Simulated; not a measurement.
ReI₄

Input

```
crystal:
  lattice:
    - [5.7663812974, -4.8497790529, 0.0]
    - [5.7663812974, 4.8497790529, 0.0]
    - [0.0, 0.0, 3.9542102333]
  atoms:
    - { symbol: Re, position: [0.5, 0.5, 0.5], spin: 1.75 }
    - { symbol: I, position: [0.7787222762, 0.2212777238, 0.5] }
    - { symbol: I, position: [0.3301656471, 0.3301656471, 0.0] }
    - { symbol: I, position: [0.6698343529, 0.6698343529, 0.0] }
    - { symbol: I, position: [0.2212777238, 0.7787222762, 0.5] }
basis:
  ecutwfc: 420
kpoints:
  mp_grid: { grid: [4, 4, 8] }
hamiltonian:
  xc: pbe
scf:
  occupations: { method: gaussian, width: 0.1 }
output:
  forces: true
  stress: true
  eigenvalues: true
  populations: true
  write_density: true
  write_potential: true
  elf: true
  volumetric_format: npy
magnetization:
  spin_polarized: true
relax:
  adjacent_minimum: "off"
  f_tol: 0.01
  max_steps: 30
  cell: { stress_tol: 0.1, fix: [volume] }
```

Command:

```sh
dft run input.yaml --threads 1 --pin off --max-ram 2560MiB --backend cpu --events-out ev --progress --plain --runs-dir out
```

Below, planes, directions and counts refer to the conventional cell (a = 9.73 Å, b = 11.59 Å, c = 3.92 Å, α = 90.00°, β = 90.00°, γ = 90.00°).

The fields are those of the relaxed geometry.

Space group Cmmm; a structure from a database of computed crystals, not necessarily the ambient phase; a generated structure, not necessarily the stable one; changed on purpose from its base cell (volume × 1.03, shape and atoms relaxed); spin-polarised.

Theory: DFT PBE, scalar-relativistic, plane waves, PAW.

Core electrons are frozen (PAW), and the valence fields are smoothed inside the atomic spheres.

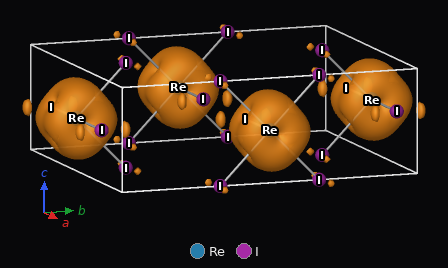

Figure 1. Isosurface of the magnetisation density (up minus down) at +0.03 e/Å³ (orange), seen slightly off an axis. Sticks mark near contacts.

Where is the spin, and how is it ordered?

The spin density sits on Re: +1.6 μB (×2) in one cell of 10 atoms: parallel moments, as they must be, since the calculation's own cell holds one magnetic site. The cell of the calculation (5 atoms) carries 2.3 μB of net spin moment.

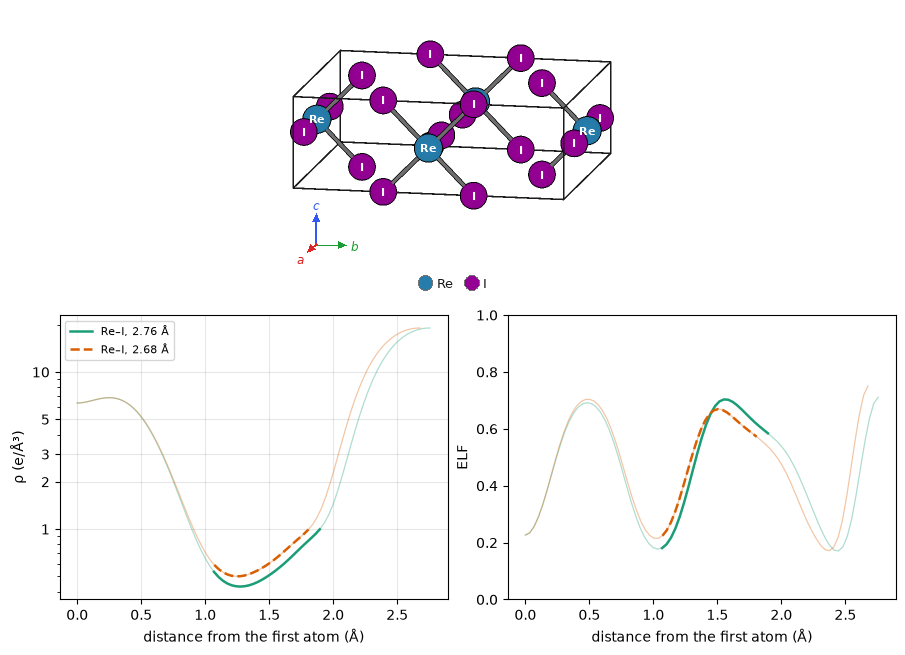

Figure 2. Valence pseudo-density and ELF along straight lines between neighbouring atoms. Thin, pale parts lie inside the atomic spheres. The structure is drawn too.

What can be read from the curves?

Re–I (2.76 Å): ρ is about 0.45 e/Å³ halfway; the ELF is about 0.55 at the midpoint.
Re–I (2.68 Å): ρ is about 0.52 e/Å³ halfway; the ELF is about 0.55 at the midpoint.

Metal or insulator at this level of theory?

It is metallic or semimetallic at this level of theory: no gap opens; semilocal functionals without U, or without the true magnetic order, often close the gap of such compounds.

The PBE fixed-volume relaxation behind this (5 atoms in its input) took 4 min (wall time) on one thread of Intel Xeon Platinum 8375C (Ice Lake), with a peak memory of 0.91 GiB. The host was shared, and the program was a development build.
